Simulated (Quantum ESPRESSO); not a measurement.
**Strain and the band edges of CdF2**

Aim: how do the band edges of CdF2 move and split under small strains? The cell was relaxed beforehand at this level; its volume lies 4.4 % under that of the starting entry.

Calculated with Quantum ESPRESSO 7.5; DFT LDA, scalar-relativistic, plane waves, GBRV ultrasoft pseudopotentials.

## Step 1: Starting point

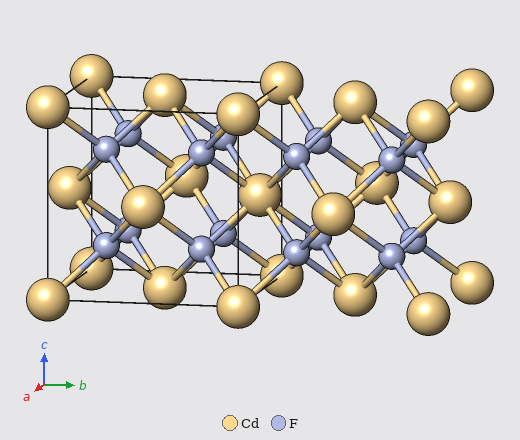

Start, viewed slightly off an axis; cadmium orange, fluorine light blue. 1×2×1 cells are drawn. This picture shows the conventional cell, with its axes. Some periodic images of atoms are drawn too.

## Step 2: Ground state

The self-consistent density of the unstrained cell, on which its band runs build.

The input, scf.in:

```
&control
   calculation = 'scf'
   prefix = 'x'
   outdir = './tmp'
   pseudo_dir = './pseudo'
   tprnfor = .true.
   tstress = .true.
/
&system
   ibrav = 0
   nat = 3
   ntyp = 2
   ecutwfc = 45.0
   ecutrho = 270.0
   occupations = 'fixed'
   nbnd = 15
/
&electrons
   conv_thr = 1.0d-12
   mixing_beta = 0.7
   electron_maxstep = 100
/
ATOMIC_SPECIES
 Cd    112.4140  Cd.upf
 F      18.9984  F.upf
CELL_PARAMETERS angstrom
     0.000000000    2.653749197    2.653749197
     2.653749197    0.000000000    2.653749197
     2.653749197    2.653749197    0.000000000
ATOMIC_POSITIONS crystal
 Cd     0.000000000   0.000000000   0.000000000
 F      0.250000000   0.250000000   0.250000000
 F      0.750000000   0.750000000   0.750000000
K_POINTS automatic
 6 6 6 0 0 0
```

Started as:

```sh
$ OMP_NUM_THREADS=1 mpirun -n 4 pw.x -nk 4 -in scf.in > scf.out
```

What it wrote:

```text
Program PWSCF v.7.5

     This program is part of the open-source Quantum ESPRESSO suite
     for quantum simulation of materials; please cite
         "P. Giannozzi et al., J. Phys.:Condens. Matter 21 395502 (2009);
         "P. Giannozzi et al., J. Phys.:Condens. Matter 29 465901 (2017);
         "P. Giannozzi et al., J. Chem. Phys. 152 154105 (2020);
     in publications or presentations arising from this work. More details at

     Message from routine setup:
[...]
Computing stress (Cartesian axis) and pressure

     negative rho (up, down):  2.076E-02 0.000E+00
          total   stress  (Ry/bohr**3)                   (kbar)     P=        0.74
   0.00000503   0.00000000   0.00000000            0.74        0.00        0.00
   0.00000000   0.00000503   0.00000000            0.00        0.74        0.00
   0.00000000   0.00000000   0.00000503            0.00        0.00        0.74

     Writing all to output data dir ./tmp/x.save/ :
     XML data file, charge density, pseudopotentials, collected wavefunctions

   JOB DONE.
[key lines of the parts left out:]
!    total energy              =    -211.79245036 Ry
convergence has been achieved in  10 iterations
```

The job ended after 2.3 s (4 MPI ranks of Arm Neoverse V2, shared host; peak memory 0.09 GiB).

Numbers from this step:

```
free energy                  : -2881.5831 eV
energy per atom              : -960.5277 eV
volume per atom              : 12.46 Å³
pressure                     : 0.074 GPa
gap on the ground-state mesh : 2.934 eV
```

At this level the gap is 2.93 eV on the k-mesh of the self-consistent run, which can miss the band edges.

## Step 3: Curvature at the band edges

The curvature is taken from levels at small steps around each extremum, in 13 directions and at two step lengths.

The input, bands.in:

```
&control
  verbosity = 'high'
   calculation = 'bands'
   prefix = 'x'
   outdir = './tmp'
   pseudo_dir = './pseudo'
/
&system
  nbnd = 22
   ibrav = 0
   nat = 3
   ntyp = 2
   ecutwfc = 45.0
   ecutrho = 270.0
   occupations = 'fixed'
/
&electrons
  diago_full_acc = .true.
  diago_thr_init = 1.0d-9
   conv_thr = 1.0d-12
   mixing_beta = 0.7
   electron_maxstep = 100
/
ATOMIC_SPECIES
 Cd    112.4140  Cd.upf
 F      18.9984  F.upf
CELL_PARAMETERS angstrom
     0.000000000    2.653749197    2.653749197
     2.653749197    0.000000000    2.653749197
     2.653749197    2.653749197    0.000000000
ATOMIC_POSITIONS crystal
 Cd     0.000000000   0.000000000   0.000000000
 F      0.250000000   0.250000000   0.250000000
 F      0.750000000   0.750000000   0.750000000
K_POINTS crystal
 159
   0.000000000  0.000000000  0.000000000 1
   0.000000000  0.003378858  0.003378858 1
   0.003378858  0.000000000  0.003378858 1
   0.003378858  0.003378858  0.000000000 1
   0.002389214  0.002389214  0.004778427 1
  -0.002389214  0.002389214  0.000000000 1
   0.002389214  0.004778427  0.002389214 1
  -0.002389214  0.000000000  0.002389214 1
      [... 151 more points cut here ...]
```

Started as:

```sh
$ OMP_NUM_THREADS=1 mpirun -n 4 pw.x -nk 4 -in bands.in > bands.out
```

What it wrote:

```text
[banner, memory and clock lines left out]
Program PWSCF v.7.5

     Atomic positions and unit cell read from directory:
     ./tmp/x.save/

     Message from routine setup:
     using ibrav=0 with symmetry is DISCOURAGED, use correct ibrav instead

     G-vector sticks info

     bravais-lattice index     =            0
     lattice parameter (alat)  =       7.0921  a.u.
     unit-cell volume          =     252.2355 (a.u.)^3
     number of atoms/cell      =            3
     number of atomic types    =            2
     number of electrons       =        26.00
[...]
k =-0.0000 0.0048 0.0000 (  1243 PWs)   bands (ev):

[...]
17.4606  22.4681  24.9553  24.9565  28.7021  28.7028

          k = 0.0000-0.0000 0.0048 (  1243 PWs)   bands (ev):

[...]
17.4606  22.4681  24.9553  24.9565  28.7021  28.7028

     [... levels at further points cut ...]
          k = 0.0103-0.0103-0.0103 (  1249 PWs)   bands (ev):

   -15.7663 -14.4539  -0.7930  -0.7930  -0.7913   0.7124   0.7124   3.8231
     3.8308   3.8308   4.6017   4.6026   4.6026   7.9150  17.4476  17.4640
    17.4640  22.4854  24.9492  24.9492  28.7007  28.7019

     XML data file, pseudopotentials, collected wavefunctions
```

Elapsed: 13 s, on 4 MPI ranks; peak memory 0.09 GiB.

Numbers from this step:

- gap: 2.913 eV
- least direct gap at the extrema: 3.303 eV

Principal masses from central differences at 0.008 and 0.03 1/Å; none where several bands meet, where no mass tensor could be fitted or where the gap at the point is too small for a parabola; 0.04 and 0.08 1/Å away from Γ, extrapolated to zero step, since the plane-wave count jumps with k. Band extrema:

| band | point | k1 | k2 | k3 | valleys in the zone | degeneracy | E - E_VBM (eV) | direct gap there (eV) | m1 (m_e) | m2 (m_e) | m3 (m_e) | DOS mass of one valley (m_e) | conductivity mass (m_e) | non-parabolicity (1/eV) |
| --- | --- | --- | --- | --- | --- | --- | --- | --- | --- | --- | --- | --- | --- | --- |
| conduction | Γ | 0 | 0 | 0 | 1 | 1 | 2.913 | 3.303 | 0.366 | 0.366 | 0.366 | 0.366 | 0.366 | - |
| valence | W | 0.25 | -0.5 | -0.25 | 6 | 1 | 0 | 8.149 | 2.18 | 2.18 | 6.41 | 3.13 | 2.8 | - |
| valence | Γ | 0 | 0 | 0 | 1 | 3 | -0.3903 | 3.303 | - | - | - | - | - | - |

The refined gap is 2.913 eV, 22 meV under the value on the ground-state mesh, which misses an extremum.

## Step 4: Ground state of the strained cell: uniform, +1 %

Uniform scaling of the cell gives the volume potentials and the stiffness against it.

The cell differs from the one that the last finished run ended in (a 3.753 → 3.790 Å, b 3.753 → 3.790 Å, c 3.753 → 3.790 Å).

scf.in: that of step 2 with these lines changed.

```diff
@@ -18,3 +18,3 @@
 &electrons
-   conv_thr = 1.0d-12
+   conv_thr = 1.0d-10
    mixing_beta = 0.7
@@ -26,5 +26,5 @@
 CELL_PARAMETERS angstrom
-     0.000000000    2.653749197    2.653749197
-     2.653749197    0.000000000    2.653749197
-     2.653749197    2.653749197    0.000000000
+     0.000000000    2.680286689    2.680286689
+     2.680286689    0.000000000    2.680286689
+     2.680286689    2.680286689    0.000000000
 ATOMIC_POSITIONS crystal
```

Started as:

```sh
$ OMP_NUM_THREADS=1 mpirun -n 4 pw.x -nk 4 -in scf.in > scf.out
```

What it wrote:

```text
[banner, memory and clock lines left out]
Program PWSCF v.7.5

     Message from routine setup:
     using ibrav=0 with symmetry is DISCOURAGED, use correct ibrav instead

     G-vector sticks info

     bravais-lattice index     =            0
     lattice parameter (alat)  =       7.1630  a.u.
     unit-cell volume          =     259.8785 (a.u.)^3
     number of atoms/cell      =            3
     number of atomic types    =            2
     number of electrons       =        26.00
[...]
Total force =     0.000000     Total SCF correction =     0.000000

     Computing stress (Cartesian axis) and pressure

     negative rho (up, down):  2.088E-02 0.000E+00
          total   stress  (Ry/bohr**3)                   (kbar)     P=      -34.57
  -0.00023501  -0.00000000  -0.00000000          -34.57       -0.00       -0.00
  -0.00000000  -0.00023501  -0.00000000           -0.00      -34.57       -0.00
  -0.00000000  -0.00000000  -0.00023501           -0.00       -0.00      -34.57

     XML data file, charge density, pseudopotentials, collected wavefunctions
[key lines of the parts left out:]
!    total energy              =    -211.79157803 Ry
convergence has been achieved in   9 iterations
```

The job ended after 2.2 s (4 MPI ranks; peak memory 0.31 GiB).

The run ends at a pressure of -3.46 GPa.

## Step 5: Strained cell: uniform, +1 %

The levels at the band extrema in this cell.

The input, bands.in:

```
&control
  verbosity = 'high'
   calculation = 'bands'
   prefix = 'x'
   outdir = './tmp'
   pseudo_dir = './pseudo'
/
&system
  nbnd = 19
   ibrav = 0
   nat = 3
   ntyp = 2
   ecutwfc = 45.0
   ecutrho = 270.0
   occupations = 'fixed'
/
&electrons
  diago_full_acc = .true.
  diago_thr_init = 1.0d-9
   conv_thr = 1.0d-10
   mixing_beta = 0.7
   electron_maxstep = 100
/
ATOMIC_SPECIES
 Cd    112.4140  Cd.upf
 F      18.9984  F.upf
CELL_PARAMETERS angstrom
     0.000000000    2.680286689    2.680286689
     2.680286689    0.000000000    2.680286689
     2.680286689    2.680286689    0.000000000
ATOMIC_POSITIONS crystal
 Cd     0.000000000   0.000000000   0.000000000
 F      0.250000000   0.250000000   0.250000000
 F      0.750000000   0.750000000   0.750000000
K_POINTS crystal
 4
   0.000000000  0.000000000  0.000000000 1
  -0.250000309  0.500000000  0.249999691 1
   0.500000000 -0.250000309  0.249999691 1
  -0.250000309  0.249999691  0.500000000 1
```

Started as:

```sh
$ OMP_NUM_THREADS=1 mpirun -n 4 pw.x -nk 4 -in bands.in > bands.out
```

What it wrote:

```text
[banner, memory and clock lines left out]
Program PWSCF v.7.5

     Atomic positions and unit cell read from directory:
     ./tmp/x.save/

     Message from routine setup:
     using ibrav=0 with symmetry is DISCOURAGED, use correct ibrav instead

     G-vector sticks info

     bravais-lattice index     =            0
     lattice parameter (alat)  =       7.1630  a.u.
     unit-cell volume          =     259.8785 (a.u.)^3
     number of atoms/cell      =            3
     number of atomic types    =            2
     number of electrons       =        26.00
[...]
16.9023  21.7759  24.3123

          k = 0.7071-0.3536 0.0000 (  1316 PWs)   bands (ev):

   -15.3445 -15.3445  -0.5161  -0.1540  -0.0318   0.1168   0.1168   0.9889
[...]
16.0221  20.5594  23.5546

          k =-0.3536 0.7071 0.0000 (  1316 PWs)   bands (ev):

[...]
16.0221  20.5594  23.5546

          k = 0.7071 0.0000-0.3536 (  1316 PWs)   bands (ev):

   -15.3445 -15.3445  -0.5161  -0.1540  -0.0318   0.1168   0.1168   0.9889
     1.9145   2.9566   2.9566   3.8840   4.5637  12.4652  15.6706  16.0221
    16.0221  20.5594  23.5546

     XML data file, pseudopotentials, collected wavefunctions
```

Run time: 1 s. Hardware: 4 MPI ranks; peak memory 0.31 GiB; 3.8 s of CPU time.

From the highest filled level of the list; bands 1 to 13 are filled. Levels at the listed points:

| k1 | k2 | k3 | band 11 (eV) | band 12 (eV) | band 13 (eV) | band 14 (eV) | band 15 (eV) | band 16 (eV) |
| --- | --- | --- | --- | --- | --- | --- | --- | --- |
| 0 | 0 | 0 | -0.4335 | -0.4335 | -0.4335 | 2.809 | 12.34 | 12.34 |
| -0.25 | 0.5 | 0.25 | -1.607 | -0.6797 | 0 | 7.902 | 11.11 | 11.46 |
| 0.5 | -0.25 | 0.25 | -1.607 | -0.6797 | 0 | 7.902 | 11.11 | 11.46 |
| -0.25 | 0.25 | 0.5 | -1.607 | -0.6797 | 0 | 7.902 | 11.11 | 11.46 |

## Step 6: Ground state of the strained cell: uniform, -1 %

The opposite sign, so that central differences cancel the even orders.

The cell differs from the one that the last finished run ended in (a 3.790 → 3.715 Å, b 3.790 → 3.715 Å, c 3.790 → 3.715 Å).

scf.in: that of step 4 with these lines changed.

```diff
@@ -26,5 +26,5 @@
 CELL_PARAMETERS angstrom
-     0.000000000    2.680286689    2.680286689
-     2.680286689    0.000000000    2.680286689
-     2.680286689    2.680286689    0.000000000
+     0.000000000    2.627211705    2.627211705
+     2.627211705    0.000000000    2.627211705
+     2.627211705    2.627211705    0.000000000
 ATOMIC_POSITIONS crystal
```

Started as:

```sh
$ OMP_NUM_THREADS=1 mpirun -n 4 pw.x -nk 4 -in scf.in > scf.out
```

What it wrote:

```text
[banner, memory and clock lines left out]
Program PWSCF v.7.5

     Message from routine setup:
     using ibrav=0 with symmetry is DISCOURAGED, use correct ibrav instead

     G-vector sticks info

     bravais-lattice index     =            0
     lattice parameter (alat)  =       7.0212  a.u.
     unit-cell volume          =     244.7439 (a.u.)^3
     number of atoms/cell      =            3
     number of atomic types    =            2
     number of electrons       =        26.00
[...]
Total force =     0.000000     Total SCF correction =     0.000000

     Computing stress (Cartesian axis) and pressure

     negative rho (up, down):  2.062E-02 0.000E+00
          total   stress  (Ry/bohr**3)                   (kbar)     P=       42.02
   0.00028565  -0.00000000  -0.00000000           42.02       -0.00       -0.00
  -0.00000000   0.00028565  -0.00000000           -0.00       42.02       -0.00
  -0.00000000  -0.00000000   0.00028565           -0.00       -0.00       42.02

     XML data file, charge density, pseudopotentials, collected wavefunctions
[key lines of the parts left out:]
!    total energy              =    -211.79135831 Ry
convergence has been achieved in  10 iterations
```

It took 2.5 s on 4 MPI ranks; peak memory 0.31 GiB; 9.7 s of CPU time.

The run ends at a pressure of 4.20 GPa.

## Step 7: Strained cell: uniform, -1 %

bands.in: that of step 5 with these lines changed.

```diff
@@ -27,5 +27,5 @@
 CELL_PARAMETERS angstrom
-     0.000000000    2.680286689    2.680286689
-     2.680286689    0.000000000    2.680286689
-     2.680286689    2.680286689    0.000000000
+     0.000000000    2.627211705    2.627211705
+     2.627211705    0.000000000    2.627211705
+     2.627211705    2.627211705    0.000000000
 ATOMIC_POSITIONS crystal
```

Started as:

```sh
$ OMP_NUM_THREADS=1 mpirun -n 4 pw.x -nk 4 -in bands.in > bands.out
```

What it wrote:

```text
[banner, memory and clock lines left out]
Program PWSCF v.7.5

     Atomic positions and unit cell read from directory:
     ./tmp/x.save/

     Message from routine setup:
     using ibrav=0 with symmetry is DISCOURAGED, use correct ibrav instead

     G-vector sticks info

     bravais-lattice index     =            0
     lattice parameter (alat)  =       7.0212  a.u.
     unit-cell volume          =     244.7439 (a.u.)^3
     number of atoms/cell      =            3
     number of atomic types    =            2
     number of electrons       =        26.00
[...]
18.0372  23.1840  25.6243

          k = 0.7071-0.3536 0.0000 (  1232 PWs)   bands (ev):

   -14.7431 -14.7431   0.1229   0.4790   0.8000   0.9494   0.9494   1.7771
[...]
17.3313  22.0154  24.8649

          k =-0.3536 0.7071 0.0000 (  1232 PWs)   bands (ev):

[...]
17.3313  22.0154  24.8649

          k = 0.7071 0.0000-0.3536 (  1232 PWs)   bands (ev):

   -14.7431 -14.7431   0.1229   0.4790   0.8000   0.9494   0.9494   1.7771
     2.6960   3.7200   3.7200   4.6165   5.4450  13.8457  16.6894  17.3313
    17.3313  22.0154  24.8649

     XML data file, pseudopotentials, collected wavefunctions
```

Run time: 1.1 s. Hardware: 4 MPI ranks; peak memory 0.31 GiB.

From the highest filled level of the list; bands 1 to 13 are filled. Levels at the listed points:

| k1 | k2 | k3 | band 11 (eV) | band 12 (eV) | band 13 (eV) | band 14 (eV) | band 15 (eV) | band 16 (eV) |
| --- | --- | --- | --- | --- | --- | --- | --- | --- |
| 0 | 0 | 0 | -0.3436 | -0.3436 | -0.3436 | 3.018 | 12.59 | 12.59 |
| -0.25 | 0.5 | 0.25 | -1.725 | -0.8285 | 0 | 8.401 | 11.24 | 11.89 |
| 0.5 | -0.25 | 0.25 | -1.725 | -0.8285 | 0 | 8.401 | 11.24 | 11.89 |
| -0.25 | 0.25 | 0.5 | -1.725 | -0.8285 | 0 | 8.401 | 11.24 | 11.89 |

## Step 8: Ground state of the strained cell: along z, +1 %

A stretch along z lowers the symmetry: it can split degenerate edges and shift valleys on the z axis against those on x and y.

The cell differs from the one that the last finished run ended in (a 3.715 → 3.772 Å, b 3.715 → 3.772 Å, c 3.715 → 3.753 Å, γ 60.0 → 59.7°).

scf.in: that of step 6 with these lines changed.

```diff
@@ -26,5 +26,5 @@
 CELL_PARAMETERS angstrom
-     0.000000000    2.627211705    2.627211705
-     2.627211705    0.000000000    2.627211705
-     2.627211705    2.627211705    0.000000000
+     0.000000000    2.653749197    2.680286689
+     2.653749197    0.000000000    2.680286689
+     2.653749197    2.653749197    0.000000000
 ATOMIC_POSITIONS crystal
```

Started as:

```sh
$ OMP_NUM_THREADS=1 mpirun -n 4 pw.x -nk 4 -in scf.in > scf.out
```

What it wrote:

```text
[banner, memory and clock lines left out]
Program PWSCF v.7.5

     Message from routine setup:
     using ibrav=0 with symmetry is DISCOURAGED, use correct ibrav instead

     G-vector sticks info

     bravais-lattice index     =            0
     lattice parameter (alat)  =       7.1276  a.u.
     unit-cell volume          =     254.7579 (a.u.)^3
     number of atoms/cell      =            3
     number of atomic types    =            2
     number of electrons       =        26.00
[...]
Total force =     0.000000     Total SCF correction =     0.000000

     Computing stress (Cartesian axis) and pressure

     negative rho (up, down):  2.080E-02 0.000E+00
          total   stress  (Ry/bohr**3)                   (kbar)     P=      -11.62
  -0.00005327   0.00000000  -0.00000000           -7.84        0.00       -0.00
   0.00000000  -0.00005327   0.00000000            0.00       -7.84        0.00
  -0.00000000   0.00000000  -0.00013035           -0.00        0.00      -19.17

     XML data file, charge density, pseudopotentials, collected wavefunctions
[key lines of the parts left out:]
!    total energy              =    -211.79229987 Ry
convergence has been achieved in   9 iterations
```

It took 3.1 s on 4 MPI ranks; peak memory 0.31 GiB; 12 s of CPU time.

The run ends at a pressure of -1.16 GPa.

## Step 9: Strained cell: along z, +1 %

bands.in: that of step 7 with these lines changed.

```diff
@@ -27,5 +27,5 @@
 CELL_PARAMETERS angstrom
-     0.000000000    2.627211705    2.627211705
-     2.627211705    0.000000000    2.627211705
-     2.627211705    2.627211705    0.000000000
+     0.000000000    2.653749197    2.680286689
+     2.653749197    0.000000000    2.680286689
+     2.653749197    2.653749197    0.000000000
 ATOMIC_POSITIONS crystal
```

Started as:

```sh
$ OMP_NUM_THREADS=1 mpirun -n 4 pw.x -nk 4 -in bands.in > bands.out
```

What it wrote:

```text
[banner, memory and clock lines left out]
Program PWSCF v.7.5

     Atomic positions and unit cell read from directory:
     ./tmp/x.save/

     Message from routine setup:
     using ibrav=0 with symmetry is DISCOURAGED, use correct ibrav instead

     G-vector sticks info

     bravais-lattice index     =            0
     lattice parameter (alat)  =       7.1276  a.u.
     unit-cell volume          =     254.7579 (a.u.)^3
     number of atoms/cell      =            3
     number of atomic types    =            2
     number of electrons       =        26.00
[...]
17.2885  22.2349  24.6276

          k = 0.7107-0.3553 0.0000 (  1284 PWs)   bands (ev):

   -15.1622 -15.1354  -0.3006   0.0717   0.2331   0.3949   0.3995   1.2236
[...]
16.4771  21.0671  24.0177

          k =-0.3553 0.7107 0.0000 (  1284 PWs)   bands (ev):

[...]
16.4771  21.0671  24.0177

          k = 0.7107 0.0000-0.3518 (  1300 PWs)   bands (ev):

   -15.1479 -15.1479  -0.3054   0.0404   0.2571   0.3798   0.3798   1.2626
     2.1497   3.2042   3.2042   4.1479   4.8546  12.9092  16.0423  16.4208
    16.4208  20.9607  23.9124

     XML data file, pseudopotentials, collected wavefunctions
```

Run time: 1 s. Hardware: 4 MPI ranks; peak memory 0.31 GiB; 3.8 s of CPU time.

From the highest filled level of the list; bands 1 to 13 are filled. Levels at the listed points:

| k1 | k2 | k3 | band 11 (eV) | band 12 (eV) | band 13 (eV) | band 14 (eV) | band 15 (eV) | band 16 (eV) |
| --- | --- | --- | --- | --- | --- | --- | --- | --- |
| 0 | 0 | 0 | -0.4223 | -0.4223 | -0.3913 | 2.87 | 12.41 | 12.41 |
| -0.25 | 0.5 | 0.25 | -1.648 | -0.7454 | -0.0084 | 8.06 | 11.13 | 11.59 |
| 0.5 | -0.25 | 0.25 | -1.648 | -0.7454 | -0.0084 | 8.06 | 11.13 | 11.59 |
| -0.25 | 0.25 | 0.5 | -1.65 | -0.7068 | 0 | 8.055 | 11.19 | 11.57 |

[end of part 1 of 2]

[Launcher and loader lines and one remark on files are left out of these logs.]

[Logs are printed without paths, hosts, clocks, repeated set-up lines and the standing remarks that a program may print on its own settings, such as how far it seeks lower states.]

[Hosts, paths, dates, database ids (printed as entryN), source tags and the programs' standing remarks are cut or masked in the printed files.]
